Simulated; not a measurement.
## Geometry relaxation of Ir4S (part 1 of 2)

System: Ir4S (slab, 5 atoms in the cell).
Method: DFT PBE, scalar-relativistic, plane waves, PAW, PAW set soft_1, no spin polarisation.

The structure derives from an entry of the Crystallography Open Database. The input holds or restrains some coordinates. Forces given for the steps count only the free coordinates.

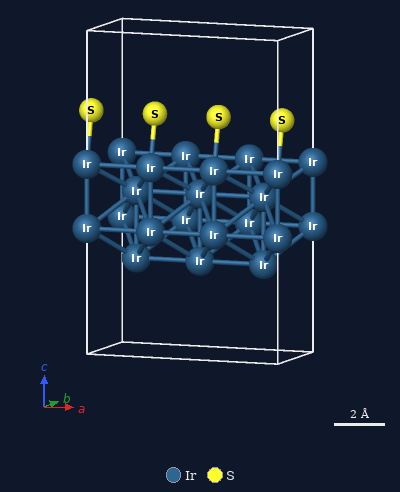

**Figure 1.** The starting structure (ball-and-stick view of the 3 × 1 repeat of the cell, with the vacuum cut short, seen slightly off an axis). An atom can appear more than once, as a periodic image. Near neighbours in the periodic cell (some may lie outside the picture): Ir has 7 Ir at 2.72 to 2.74 Å; Ir has 11 Ir at 2.59 to 2.74 Å; Ir has 7 Ir at 2.59 to 2.74 Å and 1 S at 2.17 Å; S has 1 Ir at 2.17 Å.

The input:
```yaml
crystal:
  lattice:
    - [2.7367600872, 0.0, 0.0]
    - [0.0, 3.8703632323, 0.0]
    - [0.0, 0.0, 19.459943373]
  atoms:
    - { symbol: Ir, position: [0.5, 0.5, 0.205550444] }
    - { symbol: Ir, position: [0.0, 0.0, 0.2758682254] }
    - { symbol: Ir, position: [0.5, 0.5, 0.3454282605] }
    - { symbol: Ir, position: [0.0, 0.0, 0.4090424736] }
    - { symbol: S, position: [0.0, 0.125, 0.5179408064] }
basis:
  ecutwfc: 420
kpoints:
  mp_grid: { grid: [10, 7, 1] }
hamiltonian:
  xc: pbe
  pseudopotentials: { kind: paw, paw: { folder: soft_1 } }
scf:
  occupations: { method: gaussian, width: 0.1 }
output:
  forces: true
  eigenvalues: true
  write_density: true
  write_potential: true
  elf: true
  volumetric_format: npy
relax:
  adjacent_minimum: "off"
  f_tol: 0.025
  max_steps: 16
  constraints: [{ sites: [0, 1, 2, 3] }, { sites: [4], fix: xy }]
efield:
  axis: 3
  dipole_correction: true
  ramp_width: 0.04
```

Hardware: 2 threads of Arm Neoverse V2, 24 GiB of memory available, shared host.

Launch command:
```bash
dft run input.yaml --threads 2 --pin off --max-ram 6144MiB --backend cpu --events-out ev --progress --plain --runs-dir out
```

Output:
```
Engine: dft, aarch64-unknown-linux-gnu
Pseudopotentials: kind: paw
Pseudopotential: Ir, paw, valence charge 17, recommended cutoff 420 eV (normal), [file]
Pseudopotential: S, paw, valence charge 6, recommended cutoff 420 eV (normal), [file]
Functional definition: PBE
  parameter kappa = 0.804
  parameter beta = 0.06672455060314922
  exchange = pbe_x(kappa = kappa, mu = beta*pi^2/3)
  correlation = pbe_c(beta = beta)
Crystal: 5 atoms, lattice volume = 206.125 Å³
Basis set: ecut = 420 eV, 4053 PW (Γ), exchange–correlation on 40×54×270 points (8 copies of the dense FFT grid, shifted against one another)
Bands: 45, of which v1, the nominal top of the filled ones, is band 37 counted from 1 (36 counted from 0)
Symmetry: 2 space group operations
Space group: Pm (ITA 6), of the structure as read, at distance tolerance 5.9e-5 Å
k-points: 24 of 70 (time reversal used)
Non-local potential: Ir, projectors of the file, l = 0: 3, l = 1: 2, l = 2: 2, l = 3: 1
Non-local potential: S, projectors of the file, l = 0: 2, l = 1: 2, l = 2: 1
PAW form: soft (Blöchl's): semilocal exchange-correlation on the pseudo side does not see the compensation charge
PAW one-centre angular grid: Ir, 590 points (default); XC on 64 Gauss nodes
PAW one-centre angular grid: S, 110 points (default); XC on 64 Gauss nodes
Initial density: superposition of atomic densities (neutral atoms: chi_scale 0, normalization atom)
Initial wavefunctions: pseudopotential atomic-orbital guess
Functional: x = pbe(κ = 0.804, μ = 0.2195149727645171), c = pbe(β = 0.06672455060314922)
SCF iter   1: F=—  HF=-48647.101616 eV  |F-HF|=—  |Δ(HF+E_count)|=         —  Δρ=2.94e-2  dr2=4.81e0  ethr=3.10e-3  p=-0.000 e·Å  D=-2.07e-7 V/Å  ΔV_dip=0.00 eV  dr2_dipole=5.21e-1  V_vac-E_F(+/−)=6.53/6.53 eV  ⟨swp⟩=9.7  Hψ=5260  notcnv=0
efield: sawtooth ramp at fractional position 0.8417 (placed from the atoms, in the widest stretch of the axis that holds none; the zero of the levels goes with the place), width 0.0400; the density the first Hamiltonian is built on has a dipole p = -0.000 e·Å; the dipole correction subtracts the counter field D = -2.07e-7 V/Å, which shifts the + side's vacuum level by +0.00 eV against the − side's; the planar-averaged density in the ramp window peaks in size at 2.0e-7 e/Å³
preconditioner: auto → LDOS  [metal: Δε(μ)=0.015 eV  Ē_g=6.439 eV  σ=0.100 eV  W_gap=0.08  n_scr=38 (ndim 8)  ℏωp=16.8 eV  f_vac=0.533  D(μ)=7.30/eV (n_scr^D=54)  β→1.0]
SCF iter   2: F=—  HF=-48646.850788 eV  |F-HF|=—  |Δ(HF+E_count)|=   2.51e-1  Δρ=2.49e-2  dr2=2.10e0  ethr=3.10e-3  p=-0.017 e·Å  D=-1.50e-2 V/Å  ΔV_dip=0.29 eV  dr2_dipole=1.49e-2  V_vac-E_F(+/−)=5.31/5.02 eV  ⟨swp⟩=3.8  Hψ=2933  notcnv=0  defer=45
SCF iter   3: F=—  HF=-48646.462576 eV  |F-HF|=—  |Δ(HF+E_count)|=   3.88e-1  Δρ=6.59e-3  dr2=2.52e-1  ethr=2.84e-3  p=-0.000 e·Å  D=-3.48e-4 V/Å  ΔV_dip=0.01 eV  dr2_dipole=7.03e-5  V_vac-E_F(+/−)=5.61/5.60 eV  ⟨swp⟩=2.7  Hψ=1761  notcnv=0  defer=44
SCF iter   4: F=—  HF=-48646.418091 eV  |F-HF|=—  |Δ(HF+E_count)|=   4.45e-2  Δρ=1.66e-3  dr2=1.54e-2  ethr=3.41e-4  p=-0.013 e·Å  D=-1.18e-2 V/Å  ΔV_dip=0.23 eV  dr2_dipole=1.89e-4  V_vac-E_F(+/−)=5.52/5.29 eV  ⟨swp⟩=2.0  Hψ=1810  notcnv=0  defer=42
SCF iter   5: F=—  HF=-48646.416297 eV  |F-HF|=—  |Δ(HF+E_count)|=   1.79e-3  Δρ=6.88e-4  dr2=3.77e-3  ethr=2.09e-5  p=-0.018 e·Å  D=-1.56e-2 V/Å  ΔV_dip=0.30 eV  dr2_dipole=3.58e-5  V_vac-E_F(+/−)=5.45/5.15 eV  ⟨swp⟩=2.0  Hψ=1528  notcnv=0  defer=42
SCF iter   6: F=—  HF=-48646.416095 eV  |F-HF|=—  |Δ(HF+E_count)|=   2.02e-4  Δρ=2.83e-4  dr2=3.39e-4  ethr=5.09e-6  p=-0.023 e·Å  D=-2.06e-2 V/Å  ΔV_dip=0.40 eV  dr2_dipole=2.10e-6  V_vac-E_F(+/−)=5.45/5.05 eV  ⟨swp⟩=2.2  Hψ=1321  notcnv=0  defer=42
SCF iter   7: F=—  HF=-48646.416089 eV  |F-HF|=—  |Δ(HF+E_count)|=   6.59e-6  Δρ=9.65e-5  dr2=6.58e-5  ethr=4.58e-7  p=-0.025 e·Å  D=-2.22e-2 V/Å  ΔV_dip=0.43 eV  dr2_dipole=5.31e-6  V_vac-E_F(+/−)=5.45/5.01 eV  ⟨swp⟩=2.1  Hψ=1545  notcnv=0  defer=42
SCF iter   8: F=-48646.416080 eV  HF=-48646.416092 eV  |F-HF|=1.17e-5  |Δ(HF+E_count)|=   2.92e-6  Δρ=4.19e-5  dr2=1.12e-5  ethr=2.11e-8  p=-0.026 e·Å  D=-2.28e-2 V/Å  ΔV_dip=0.44 eV  dr2_dipole=2.64e-6  V_vac-E_F(+/−)=5.45/5.00 eV  ⟨swp⟩=23.4  Hψ=11374  notcnv=0
SCF 1 converged in 8 iterations: F = -48646.416080 eV  dr2 = 1.12e-5
  Residual-converged pass: ⟨swp⟩=1.0  Hψ=1176  notcnv=0  max |occ|·‖R‖ = 7.0e-9 eV (tolerance 1.0e-8 eV)  dr2=1.12e-5  dr2_onsite=1.06e-7  max |Δocc| = 3.8e-10
  greatest PAW one-centre occupation: 1.000 electrons in one spin orbital (limit 2), on the Ir atom at site 3 (counted from 0), in its partial waves of l = 0
relax step   1: F+E_penalty+E_count = -48646.41607991 eV  Δ(F+E_penalty+E_count) = +0.000e0 eV  max|allowed force component| = 1.450e-1 eV/Å  Δτ_max = 0.0000 Å  (8 SCF iters, dr2 threshold 1.56e-5 eV, accepted)
Initial density: handed on by an earlier stage of this run
Initial wavefunctions: those handed on with the density
iter 1 solved again at ethr=1.57e-6 eV; its pass at ethr=3.10e-3 eV (dr2=1.16e-3 eV) is discarded
SCF iter   1: F=—  HF=-48646.416803 eV  |F-HF|=—  |Δ(HF+E_count)|=         —  Δρ=3.52e-4  dr2=1.14e-3  ethr=1.57e-6  p=-0.026 e·Å  D=-2.28e-2 V/Å  ΔV_dip=0.44 eV  dr2_dipole=5.29e-4  V_vac-E_F(+/−)=5.45/5.00 eV  ⟨swp⟩=2.0  Hψ=3140  notcnv=0  defer=15
efield: sawtooth ramp at fractional position 0.8417 (handed on by an earlier solve), width 0.0400; the density the first Hamiltonian is built on has a dipole p = -0.026 e·Å; the dipole correction subtracts the counter field D = -2.28e-2 V/Å, which shifts the + side's vacuum level by +0.44 eV against the − side's; the planar-averaged density in the ramp window peaks in size at 1.5e-6 e/Å³
preconditioner: auto → LDOS  [metal: Δε(μ)=0.011 eV  Ē_g=6.239 eV  σ=0.100 eV  W_gap=0.06  n_scr=38 (ndim 8)  ℏωp=16.8 eV  f_vac=0.539  D(μ)=7.88/eV (n_scr^D=56)  β→1.0]
SCF iter   2: F=—  HF=-48646.416758 eV  |F-HF|=—  |Δ(HF+E_count)|=   4.53e-5  Δρ=1.26e-4  dr2=8.27e-5  ethr=1.54e-6  p=-0.025 e·Å  D=-2.20e-2 V/Å  ΔV_dip=0.43 eV  dr2_dipole=6.86e-6  V_vac-E_F(+/−)=5.43/5.00 eV  ⟨swp⟩=2.0  Hψ=1382  notcnv=0  defer=15
SCF iter   3: F=—  HF=-48646.416758 eV  |F-HF|=—  |Δ(HF+E_count)|=   3.01e-7  Δρ=1.16e-4  dr2=6.44e-5  ethr=1.12e-7  p=-0.025 e·Å  D=-2.24e-2 V/Å  ΔV_dip=0.44 eV  dr2_dipole=1.26e-6  V_vac-E_F(+/−)=5.44/5.00 eV  ⟨swp⟩=3.1  Hψ=2246  notcnv=0  defer=15
SCF iter   4: F=-48646.416742 eV  HF=-48646.416742 eV  |F-HF|=9.22e-8  |Δ(HF+E_count)|=   1.64e-5  Δρ=1.15e-5  dr2=4.22e-7  ethr=1.78e-9  p=-0.025 e·Å  D=-2.22e-2 V/Å  ΔV_dip=0.43 eV  dr2_dipole=1.17e-8  V_vac-E_F(+/−)=5.43/5.00 eV  ⟨swp⟩=18.5  Hψ=11519  notcnv=0
SCF 2 converged in 4 iterations: F = -48646.416742 eV  dr2 = 4.22e-7
relax step   2: F+E_penalty+E_count = -48646.41674183 eV  Δ(F+E_penalty+E_count) = -6.619e-4 eV  max|allowed force component| = 1.295e-2 eV/Å  Δτ_max = 0.0082 Å  (4 SCF iters, dr2 threshold 1.31e-6 eV, accepted)
iter 1 solved again at ethr=5.82e-10 eV; its pass at ethr=3.10e-3 eV (dr2=4.30e-7 eV) is discarded
SCF iter   1: F=—  HF=-48646.416737 eV  |F-HF|=—  |Δ(HF+E_count)|=         —  Δρ=1.15e-5  dr2=4.29e-7  ethr=5.82e-10  p=-0.025 e·Å  D=-2.22e-2 V/Å  ΔV_dip=0.43 eV  dr2_dipole=1.34e-8  V_vac-E_F(+/−)=5.43/5.00 eV  ⟨swp⟩=1.0  Hψ=2736  notcnv=0
efield: sawtooth ramp at fractional position 0.8417 (handed on by an earlier solve), width 0.0400; the density the first Hamiltonian is built on has a dipole p = -0.025 e·Å; the dipole correction subtracts the counter field D = -2.22e-2 V/Å, which shifts the + side's vacuum level by +0.43 eV against the − side's; the planar-averaged density in the ramp window peaks in size at 1.4e-6 e/Å³
preconditioner: auto → LDOS  [metal: Δε(μ)=0.012 eV  Ē_g=6.239 eV  σ=0.100 eV  W_gap=0.07  n_scr=38 (ndim 8)  ℏωp=16.8 eV  f_vac=0.539  D(μ)=7.86/eV (n_scr^D=56)  β→1.0]
SCF iter   2: F=—  HF=-48646.416742 eV  |F-HF|=—  |Δ(HF+E_count)|=   5.58e-6  Δρ=6.86e-6  dr2=2.73e-7  ethr=5.79e-10  p=-0.025 e·Å  D=-2.23e-2 V/Å  ΔV_dip=0.43 eV  dr2_dipole=1.12e-8  V_vac-E_F(+/−)=5.43/5.00 eV  ⟨swp⟩=2.1  Hψ=1572  notcnv=0
SCF iter   3: F=-48646.416742 eV  HF=-48646.416742 eV  |F-HF|=2.38e-8  |Δ(HF+E_count)|=   2.15e-8  Δρ=3.14e-6  dr2=4.49e-8  ethr=1.35e-10  p=-0.025 e·Å  D=-2.23e-2 V/Å  ΔV_dip=0.43 eV  dr2_dipole=2.20e-9  V_vac-E_F(+/−)=5.43/5.00 eV  ⟨swp⟩=11.0  Hψ=8927  notcnv=0
SCF 3 converged in 3 iterations: F = -48646.416742 eV  dr2 = 4.49e-8
relax step   3: F+E_penalty+E_count = -48646.41674210 eV  Δ(F+E_penalty+E_count) = -2.649e-7 eV  max|allowed force component| = 1.297e-2 eV/Å  Δτ_max = 0.0000 Å  (3 SCF iters, accepted)
```

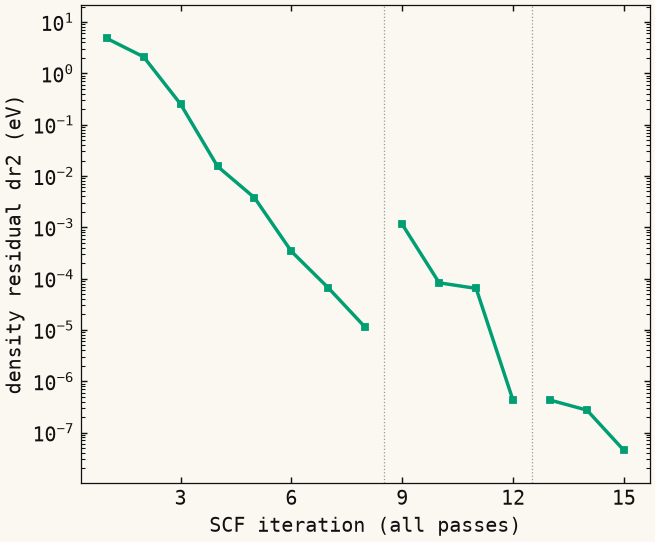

**Figure 2.** Convergence of the self-consistent field: density residual dr2 against the SCF iteration. The dotted lines part the SCF passes of the relaxation: geometry steps, rejected trials and re-solves on a re-selected basis. The passes take 8, 4 and 3 iterations.

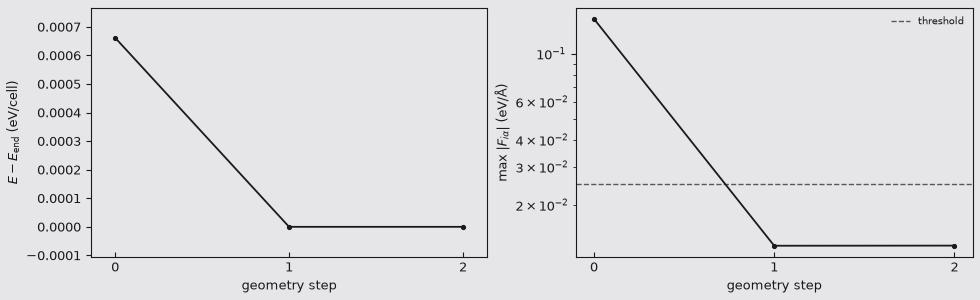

**Figure 3.** Progress of the restrained relaxation, step by step (the first geometry is step 0 here and step 1 in the log). Over 2 geometry steps the energy falls by 0.7 meV per cell of the calculation. Largest force component: 0.15 eV/Å at the start, 0.013 eV/Å at the end. The largest move is that of S5, 0.008 Å. Ir stays in place. The lattice vectors keep their values. Among the contacts that change: Ir4–S5 2.174 → 2.166 Å. (Atoms are counted from 1 in the order of the input.)

Run time: the PBE relaxation behind this (5 atoms in its input) took 30 s (wall time) on 2 threads of Arm Neoverse V2. The machine was shared with other jobs. The program was a development build.
